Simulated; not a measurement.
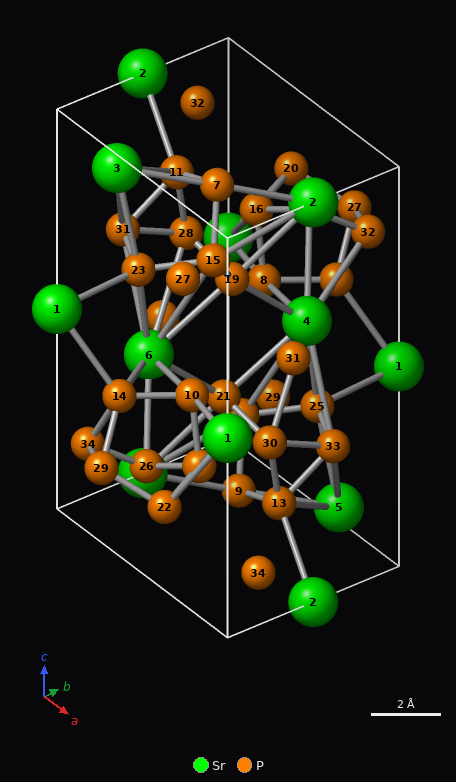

The structure (ball-and-stick view of the cell of the calculation, seen slightly off an axis; atoms are numbered from 1 in the order of the input).

**Single-point calculation, with input and output: Sr$_{3}$P$_{14}$**

The run: single-point calculation of Sr$_{3}$P$_{14}$ (P2₁/c, 34 atoms in the cell). Method and program: DFT PBE, scalar-relativistic, plane waves, PAW, no spin polarisation.

The structure derives from a Materials Project entry. It belongs to a series of runs on one base structure; here: structure listed in a database for this formula (P2_1/c, No. 14). Figures and captions count atoms from 1; the log counts them from 0 in places.

The program's output:
```
Engine: dft, x86_64-unknown-linux-gnu
Pseudopotentials: kind: paw
Pseudopotential: Sr, paw, valence charge 10, recommended cutoff 420 eV (normal), Sr.paw
Pseudopotential: P, paw, valence charge 5, recommended cutoff 420 eV (normal), P.paw
Functional definition: PBE
  parameter kappa = 0.804
  parameter beta = 0.06672455060314922
  exchange = pbe_x(kappa = kappa, mu = beta*pi^2/3)
  correlation = pbe_c(beta = beta)
Crystal: 34 atoms, lattice volume = 809.222 Å³
Basis set: ecut = 420 eV, 15807 PW (Γ), exchange–correlation on 90×180×160 points (8 copies of the dense FFT grid, shifted against one another)
Bands: 134, of which v1, the nominal top of the filled ones, is band 100 counted from 1 (99 counted from 0)
Symmetry: 4 space group operations
Space group: P21/c (ITA 14), of the structure as read, at distance tolerance 9.3e-5 Å
k-points: 12 of 16
Non-local potential: Sr, projectors of the file, l = 0: 3, l = 1: 2, l = 2: 2
Non-local potential: P, projectors of the file, l = 0: 2, l = 1: 2, l = 2: 2
PAW form: soft (Blöchl's): semilocal exchange-correlation on the pseudo side does not see the compensation charge
PAW one-centre angular grid: Sr, 110 points (default); XC on 64 Gauss nodes
PAW one-centre angular grid: P, 110 points (default); XC on 64 Gauss nodes
Initial density: superposition of atomic densities (neutral atoms: chi_scale 0, normalization atom), corrected by the library's trained network
Initial wavefunctions: pseudopotential atomic-orbital guess
Functional: x = pbe(κ = 0.804, μ = 0.2195149727645171), c = pbe(β = 0.06672455060314922)
SCF iter   1: F=—  HF=-42441.153158 eV  |F-HF|=—  |Δ(HF+E_count)|=         —  Δρ=3.72e-3  dr2=2.32e-1  ethr=1.77e-3  ⟨swp⟩=14.4  Hψ=11712  notcnv=0
preconditioner: auto → Resta (q_TF=auto, 2.161 Å⁻¹)  ε∞=3.8  [insulator: Δε(μ)=1.893 eV  Ē_g=10.697 eV  σ=0.100 eV  W_gap=1.00  n_scr=134 (ndim 8)  ℏωp=17.9 eV  f_vac=0.000  D(μ)=0.00/eV (n_scr^D=0)  ε∞_Penn≈3.8]
SCF iter   2: F=—  HF=-42441.102250 eV  |F-HF|=—  |Δ(HF+E_count)|=   5.09e-2  Δρ=1.68e-3  dr2=3.28e-2  ethr=1.16e-4  ⟨swp⟩=2.4  Hψ=2786  notcnv=0  defer=2
SCF iter   3: F=—  HF=-42441.097194 eV  |F-HF|=—  |Δ(HF+E_count)|=   5.06e-3  Δρ=5.05e-4  dr2=2.42e-3  ethr=1.64e-5  ⟨swp⟩=2.5  Hψ=2566  notcnv=0
automatic band count: iteration 3 solves 116 bands in place of 134: the levels show a gap, and the empty bands left out lie too high to hold charge; the band table lists the bands solved (type scf.n_extra_bands for more)
SCF iter   4: F=—  HF=-42441.097649 eV  |F-HF|=—  |Δ(HF+E_count)|=   4.55e-4  Δρ=1.24e-4  dr2=2.21e-4  ethr=1.21e-6  ⟨swp⟩=2.5  Hψ=2381  notcnv=0
SCF iter   5: F=—  HF=-42441.097717 eV  |F-HF|=—  |Δ(HF+E_count)|=   6.84e-5  Δρ=4.48e-5  dr2=4.33e-5  ethr=1.10e-7  ⟨swp⟩=2.5  Hψ=2461  notcnv=0
SCF iter   6: F=—  HF=-42441.097774 eV  |F-HF|=—  |Δ(HF+E_count)|=   5.70e-5  Δρ=1.52e-5  dr2=3.13e-6  ethr=2.16e-8  ⟨swp⟩=2.7  Hψ=2281  notcnv=0
SCF iter   7: F=—  HF=-42441.097776 eV  |F-HF|=—  |Δ(HF+E_count)|=   2.40e-6  Δρ=4.86e-6  dr2=4.70e-7  ethr=1.57e-9  ⟨swp⟩=2.7  Hψ=2726  notcnv=0
SCF iter   8: F=-42441.097777 eV  HF=-42441.097776 eV  |F-HF|=1.92e-8  |Δ(HF+E_count)|=   2.59e-7  Δρ=1.54e-6  dr2=3.54e-8  ethr=5.00e-11  ⟨swp⟩=16.0  Hψ=7812  notcnv=0
SCF 1 converged in 8 iterations: F = -42441.097777 eV  dr2 = 3.54e-8
  greatest PAW one-centre occupation: 0.986 electrons in one spin orbital (limit 2), on the Sr atom at site 1 (counted from 0), in its partial waves of l = 0
```

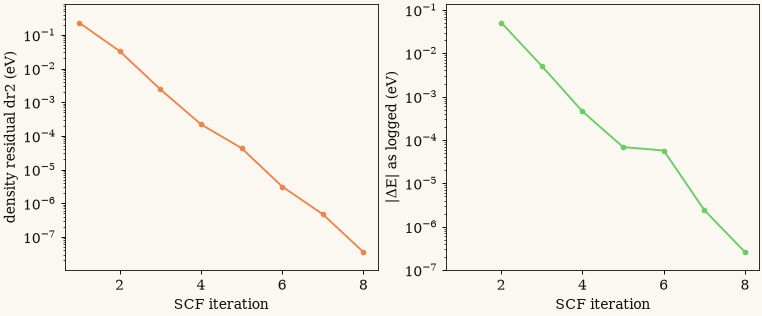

Convergence of the self-consistent field: density residual dr2 and size of the energy change against the SCF iteration. The residual falls at every step.

```
SCF converged after 8 iterations
Free energy (F): -42441.097777 eV
Harris-Foulkes:  -42441.097776 eV  (|F-HF|=1.92e-8)
Internal energy: -42441.097777 eV  (E = F + TS)
E sigma→0 (E₀):  -42441.097777 eV
Fermi energy:    6.792119 eV
--- Per-component energies (eV) ---
  E_band       = -631.185534
  E_kinetic    = 3439.737540
  E_local      = -6589.272643  (includes V_loc(G=0)·N_el)
  E_nonlocal   = 2161.490088
  E_hartree    = 1743.540283
  E_xc         = -2763.547622
  E_vxc        = -2675.382049  (∫ρ·V_xc dr)
  E_paw        = -32109.604871  (= ΣΔE_a)
  E_vpaw       = -454.838266  (= ΣTr[D̂ρ^β])
  E_aug_tail   = 0.000082  (compensation charges beyond the density's cutoff)
  E_ewald      = -8323.440633
  E_smearing   = -0.000000  (= −TS)
  E_closure    = 0.000000  (closes the sum)
  Σ components = -42441.097777   (vs F -42441.097777, Δ=0.00e0)
--- Forces (eV/Å), atoms counted from 1 ---
  atom   1  Sr    -0.00000000     0.00000000     0.00000000
  atom   2  Sr    -0.00000000     0.00000000     0.00000000
  atom   3  Sr     0.02178789     0.02516134     0.00792754
  atom   4  Sr    -0.02178789     0.02516134    -0.00792754
  atom   5  Sr    -0.02178789    -0.02516134    -0.00792754
  atom   6  Sr     0.02178789    -0.02516134     0.00792754
  atom   7  P      0.09295895    -0.14129745     0.29115775
  atom   8  P     -0.09295895    -0.14129745    -0.29115775
  atom   9  P     -0.09295895     0.14129745    -0.29115775
  atom  10  P      0.09295895     0.14129745     0.29115775
  atom  11  P     -0.27938485     0.13159848     0.24093663
  atom  12  P      0.27938485     0.13159848    -0.24093663
  atom  13  P      0.27938485    -0.13159848    -0.24093663
  atom  14  P     -0.27938485    -0.13159848     0.24093663
  atom  15  P      0.23327758    -0.13580909     0.04614121
  atom  16  P     -0.23327758    -0.13580909    -0.04614121
  atom  17  P     -0.23327758     0.13580909    -0.04614121
  atom  18  P      0.23327758     0.13580909     0.04614121
  atom  19  P      0.28254582     0.08516794    -0.08495589
  atom  20  P     -0.28254582     0.08516794     0.08495589
  atom  21  P     -0.28254582    -0.08516794     0.08495589
  atom  22  P      0.28254582    -0.08516794    -0.08495589
  atom  23  P     -0.00739718    -0.27137129    -0.15266643
  atom  24  P      0.00739718    -0.27137129     0.15266643
  atom  25  P      0.00739718     0.27137129     0.15266643
  atom  26  P     -0.00739718     0.27137129    -0.15266643
  atom  27  P      0.05314134     0.34325935     0.15377050
  atom  28  P     -0.05314134     0.34325935    -0.15377050
  atom  29  P     -0.05314134    -0.34325935    -0.15377050
  atom  30  P      0.05314134    -0.34325935     0.15377050
  atom  31  P     -0.35532492    -0.05840410    -0.19752613
  atom  32  P      0.35532492    -0.05840410     0.19752613
  atom  33  P      0.35532492     0.05840410     0.19752613
  atom  34  P     -0.35532492     0.05840410    -0.19752613
  max |Σ_I F_I| component: 1.39e-16 eV/Å
--- Stress (GPa, compression-positive) ---
        1.405762       0.000000       0.078083
        0.000000       1.252152       0.000000
        0.078083       0.000000       1.197607
  P = ⅓ Tr σ = 1.2852 GPa (12.852 kbar)
--- Band table (eV; the first three rows and the last of 12) ---
  k-point 0: bands = ["-29.1250", "-29.1250", "-29.1248", "-29.1248", "-28.8683", "-28.8683", "-11.1786", "-11.1712", "-11.1694", "-11.1607", "-11.1520", "-11.1416", "-11.1360", "-11.1344", "-11.1306", "-11.1265", "-11.1217", "-11.1203", "-10.9251", "-10.9242", "-10.9076", "-10.9070", "-10.8864", "-10.8850", "-8.4046", "-8.2486", "-8.2466", "-8.2090", "-5.9366", "-5.9338", "-5.8992", "-5.8444", "-5.3356", "-5.1676", "-5.0838", "-5.0633", "-5.0511", "-4.9093", "-4.9068", "-4.8274", "-1.8295", "-1.7553", "-1.7326", "-1.6656", "-1.6304", "-1.6126", "-1.6065", "-1.5952", "-1.5360", "-1.3204", "-1.3116", "-1.2215", "0.6239", "1.2331", "1.2401", "1.3880", "1.4017", "1.6355", "1.6491", "1.7358", "1.8400", "1.8944", "2.0676", "2.1378", "2.2246", "2.4372", "2.7161", "2.9199", "3.1338", "3.2830", "3.3598", "3.5613", "3.5829", "3.6089", "3.6173", "3.8207", "3.8629", "3.8778", "3.9121", "4.1874", "4.1888", "4.2404", "4.4287", "4.4362", "4.6214", "4.6931", "4.8939", "4.9130", "4.9358", "4.9801", "5.0089", "5.1004", "5.2175", "5.3789", "5.4646", "5.4950", "5.6392", "5.7401", "5.7619", "5.7704", "7.8905", "8.0131", "8.0461", "8.1887", "8.4734", "8.5075", "8.5178", "8.6313", "8.6911", "8.8469", "8.8912", "8.9644", "9.0240", "9.0908", "9.1853", "9.2748"]
  k-point 1: bands = ["-29.1250", "-29.1250", "-29.1248", "-29.1248", "-28.8683", "-28.8683", "-11.1772", "-11.1772", "-11.1637", "-11.1637", "-11.1399", "-11.1399", "-11.1389", "-11.1389", "-11.1276", "-11.1276", "-11.1241", "-11.1241", "-10.9243", "-10.9243", "-10.9091", "-10.9091", "-10.8852", "-10.8852", "-8.3098", "-8.3098", "-8.2456", "-8.2456", "-5.9452", "-5.9452", "-5.8722", "-5.8722", "-5.1938", "-5.1938", "-5.1178", "-5.1178", "-4.9407", "-4.9407", "-4.9123", "-4.9123", "-1.8239", "-1.8239", "-1.6818", "-1.6818", "-1.6791", "-1.6791", "-1.5709", "-1.5709", "-1.3351", "-1.3351", "-1.3168", "-1.3168", "0.9560", "0.9560", "1.2171", "1.2171", "1.5547", "1.5547", "1.7628", "1.7628", "1.8878", "1.8878", "2.0250", "2.0250", "2.4713", "2.4713", "2.5786", "2.5786", "3.2486", "3.2486", "3.5216", "3.5216", "3.6054", "3.6054", "3.6579", "3.6579", "3.9256", "3.9256", "3.9981", "3.9981", "4.1877", "4.1877", "4.4014", "4.4014", "4.7747", "4.7747", "4.9103", "4.9103", "5.0600", "5.0600", "5.1393", "5.1393", "5.2367", "5.2367", "5.5232", "5.5232", "5.6080", "5.6080", "5.7565", "5.7565", "7.8030", "7.8030", "7.9111", "7.9111", "8.4978", "8.4978", "8.5048", "8.5048", "8.9037", "8.9037", "8.9407", "8.9407", "9.0668", "9.0668", "9.1530", "9.1530"]
  k-point 2: bands = ["-29.1250", "-29.1250", "-29.1248", "-29.1248", "-28.8683", "-28.8683", "-11.1757", "-11.1757", "-11.1646", "-11.1646", "-11.1464", "-11.1464", "-11.1361", "-11.1361", "-11.1276", "-11.1276", "-11.1211", "-11.1211", "-10.9246", "-10.9246", "-10.9074", "-10.9074", "-10.8858", "-10.8858", "-8.3473", "-8.3473", "-8.2079", "-8.2079", "-5.9275", "-5.9275", "-5.8763", "-5.8763", "-5.2718", "-5.2718", "-5.0539", "-5.0539", "-4.9886", "-4.9886", "-4.8630", "-4.8630", "-1.8111", "-1.8111", "-1.6906", "-1.6906", "-1.6425", "-1.6425", "-1.5625", "-1.5625", "-1.4498", "-1.4498", "-1.2442", "-1.2442", "0.8428", "0.8428", "1.3333", "1.3333", "1.5835", "1.5835", "1.7802", "1.7802", "1.8404", "1.8404", "1.9906", "1.9906", "2.2535", "2.2535", "2.8497", "2.8497", "3.3125", "3.3125", "3.4967", "3.4967", "3.6001", "3.6001", "3.7100", "3.7100", "3.8063", "3.8063", "4.0475", "4.0475", "4.2343", "4.2343", "4.3903", "4.3903", "4.7443", "4.7443", "4.8932", "4.8932", "5.0340", "5.0340", "5.1160", "5.1160", "5.2860", "5.2860", "5.4610", "5.4610", "5.5815", "5.5815", "5.7211", "5.7211", "8.0136", "8.0136", "8.1901", "8.1901", "8.3345", "8.3345", "8.4742", "8.4742", "8.8439", "8.8439", "8.8864", "8.8864", "9.0487", "9.0487", "9.1271", "9.1271"]
  k-point 11: bands = ["-29.1250", "-29.1250", "-29.1248", "-29.1248", "-28.8683", "-28.8683", "-11.1686", "-11.1686", "-11.1680", "-11.1680", "-11.1414", "-11.1414", "-11.1401", "-11.1401", "-11.1303", "-11.1303", "-11.1272", "-11.1272", "-10.9259", "-10.9259", "-10.9056", "-10.9056", "-10.8913", "-10.8913", "-8.2269", "-8.2269", "-8.1834", "-8.1834", "-6.0668", "-6.0668", "-6.0355", "-6.0355", "-5.1704", "-5.1704", "-5.1434", "-5.1434", "-5.0434", "-5.0434", "-5.0032", "-5.0032", "-1.7846", "-1.7846", "-1.7671", "-1.7671", "-1.5085", "-1.5085", "-1.4686", "-1.4686", "-1.1727", "-1.1727", "-1.1017", "-1.1017", "1.4337", "1.4337", "1.5358", "1.5358", "1.5858", "1.5858", "1.7003", "1.7003", "1.8432", "1.8432", "1.9515", "1.9515", "2.6704", "2.6704", "2.6888", "2.6888", "3.2410", "3.2410", "3.3688", "3.3688", "3.4972", "3.4972", "3.7643", "3.7643", "3.9129", "3.9129", "3.9346", "3.9346", "4.0439", "4.0439", "4.1924", "4.1924", "4.4175", "4.4175", "4.4838", "4.4838", "4.8068", "4.8068", "5.2183", "5.2183", "5.2852", "5.2852", "5.5905", "5.5905", "5.6656", "5.6656", "5.7821", "5.7821", "7.7848", "7.7848", "7.9195", "7.9195", "8.3048", "8.3048", "8.3928", "8.3928", "8.4901", "8.4901", "8.5841", "8.5841", "8.8175", "8.8175", "8.8413", "8.8413"]
```

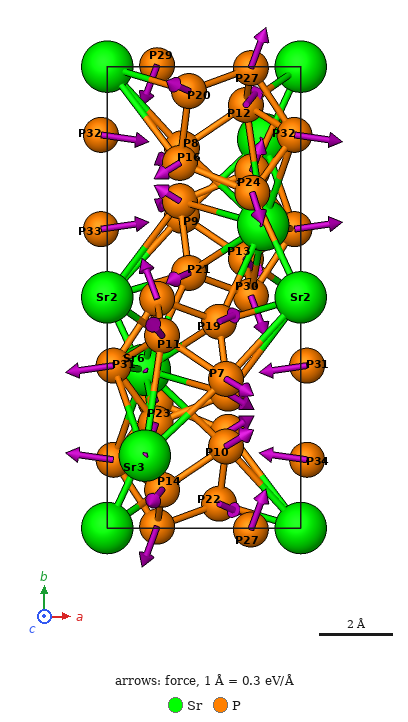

Forces on the atoms as pink arrows (ball-and-stick view of the cell of the calculation, along the c axis; atoms are numbered from 1 in the order of the input). The largest act on P31, P32, P33, P34 (0.41 eV/Å); P11, P12, P13, P14 (0.39 eV/Å); P27, P28, P29, P30 (0.38 eV/Å); P7, P8, P9, P10 (0.34 eV/Å), among others. The geometry is not a stationary point of this energy.

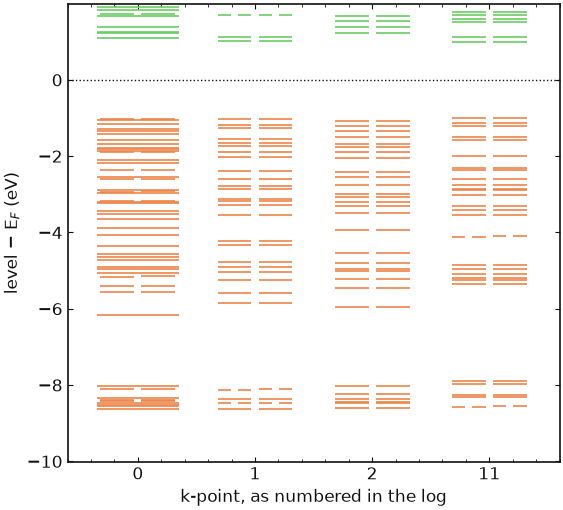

Kohn–Sham levels near the Fermi level (dotted) at the few k-points that the log prints; levels within 0.02 eV of each other stand side by side. Among these points the highest filled and lowest empty levels are 2.00 eV apart; the gap on the full mesh, 1.88 eV, has an edge at a point that isn't printed.

This output came from the following input.

Input:
```yaml
crystal:
  lattice:
    - [6.3683515177, 0.0, 0.0]
    - [0.0, 12.8016994, 0.0]
    - [-6.3340146011, 0.0, 9.9259767453]
  atoms:
    - { symbol: Sr, position: [0.0, 0.0, 0.5] }
    - { symbol: Sr, position: [0.0, 0.5, 0.0] }
    - { symbol: Sr, position: [0.1940982, 0.1569484, 0.88728363] }
    - { symbol: Sr, position: [0.8059018, 0.6569484, 0.61271637] }
    - { symbol: Sr, position: [0.8059018, 0.8430516, 0.11271637] }
    - { symbol: Sr, position: [0.1940982, 0.3430516, 0.38728363] }
    - { symbol: P, position: [0.61387006, 0.32323982, 0.95080428] }
    - { symbol: P, position: [0.38612994, 0.82323982, 0.54919572] }
    - { symbol: P, position: [0.38612994, 0.67676018, 0.04919572] }
    - { symbol: P, position: [0.61387006, 0.17676018, 0.45080428] }
    - { symbol: P, position: [0.28311087, 0.41702038, 0.8588137] }
    - { symbol: P, position: [0.71688913, 0.91702038, 0.6411863] }
    - { symbol: P, position: [0.71688913, 0.58297962, 0.1411863] }
    - { symbol: P, position: [0.28311087, 0.08297962, 0.3588137] }
    - { symbol: P, position: [0.62444646, 0.29136148, 0.77131385] }
    - { symbol: P, position: [0.37555354, 0.79136148, 0.72868615] }
    - { symbol: P, position: [0.37555354, 0.70863852, 0.22868615] }
    - { symbol: P, position: [0.62444646, 0.20863852, 0.27131385] }
    - { symbol: P, position: [0.5779288, 0.44717985, 0.6815821] }
    - { symbol: P, position: [0.4220712, 0.94717985, 0.8184179] }
    - { symbol: P, position: [0.4220712, 0.55282015, 0.3184179] }
    - { symbol: P, position: [0.5779288, 0.05282015, 0.1815821] }
    - { symbol: P, position: [0.25038389, 0.22673147, 0.63867748] }
    - { symbol: P, position: [0.74961611, 0.72673147, 0.86132252] }
    - { symbol: P, position: [0.74961611, 0.77326853, 0.36132252] }
    - { symbol: P, position: [0.25038389, 0.27326853, 0.13867748] }
    - { symbol: P, position: [0.74223884, 0.99683332, 0.81542718] }
    - { symbol: P, position: [0.25776116, 0.49683332, 0.68457282] }
    - { symbol: P, position: [0.25776116, 0.00316668, 0.18457282] }
    - { symbol: P, position: [0.74223884, 0.50316668, 0.31542718] }
    - { symbol: P, position: [0.03254887, 0.35208562, 0.64679435] }
    - { symbol: P, position: [0.96745113, 0.85208562, 0.85320565] }
    - { symbol: P, position: [0.96745113, 0.64791438, 0.35320565] }
    - { symbol: P, position: [0.03254887, 0.14791438, 0.14679435] }
basis:
  ecutwfc: 420
kpoints:
  mp_grid: { grid: [4, 2, 2] }
hamiltonian:
  xc: pbe
scf:
  occupations: { method: gaussian, width: 0.1 }
  lower_state_search: "off"
output:
  forces: true
  stress: true
  eigenvalues: true
```

Launched with:
```bash
dft run input.yaml --threads 4 --pin off --max-ram 10240MiB --backend cpu --events-out ev --progress --plain --runs-dir out
```

Key numbers:

- outcome: converged
- space group (tolerance 0.01 Å): P2₁/c (14)
- electrons treated: 200
- free energy: −42441.0978 eV
- Fermi energy: 6.792 eV
- gap on the k-point mesh: 1.88 eV
- pressure: 1.29 GPa
- largest force (length of the vector): 0.411 eV/Å
- hardware: 4 threads of Intel Xeon @ 2.50GHz (Skylake/Cascade Lake), 192 GiB of memory available, shared host
- wall time: 31 s (CPU time 1.9 min)
- peak memory: 3 GiB
